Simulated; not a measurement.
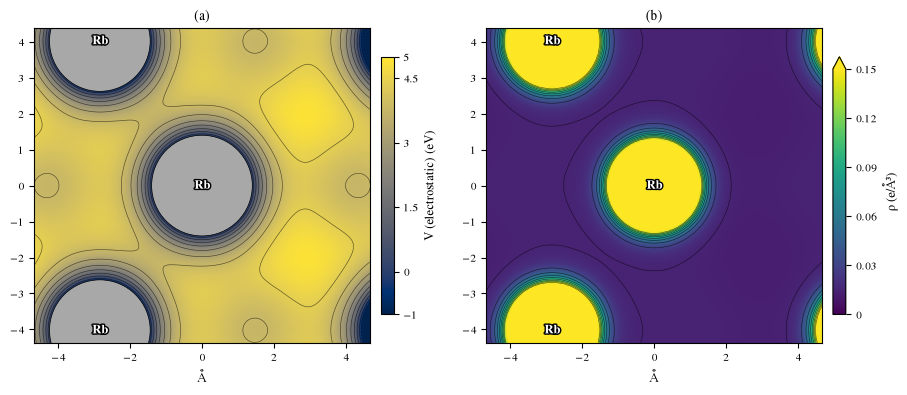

The picture shows: Rb. (a) electrostatic potential energy of an electron; (b) valence pseudo-density on the (100) plane of the conventional cell. Grey discs cover the atomic cores in the potential map.

Space group Cmcm; a structure from a database of computed crystals, not necessarily the ambient phase.

These are results of DFT PBE+D3(BJ), scalar-relativistic, plane waves, PAW, not measurements.

The density is the valence pseudo-density of a PAW calculation; it isn't the true density close to the nuclei.

What does the map show?

- Atoms in the plane: Rb.
- Rb–Rb (4.92 Å): the density is about 0.01 e/Å³ at the midpoint.
- Between the atoms the lowest density in this plane is 0.01 e/Å³.
- Outside the cores the potential energy rises away from the atoms and is highest about 3.5 Å from the nearest atoms; its zero is arbitrary.

Cost: the PBE+D3(BJ) cell relaxation behind this (2 atoms in its input) took 77 s of wall time on one thread of Arm Neoverse V2, with a peak memory of 0.58 GiB. The host was shared, and the program was a development build.
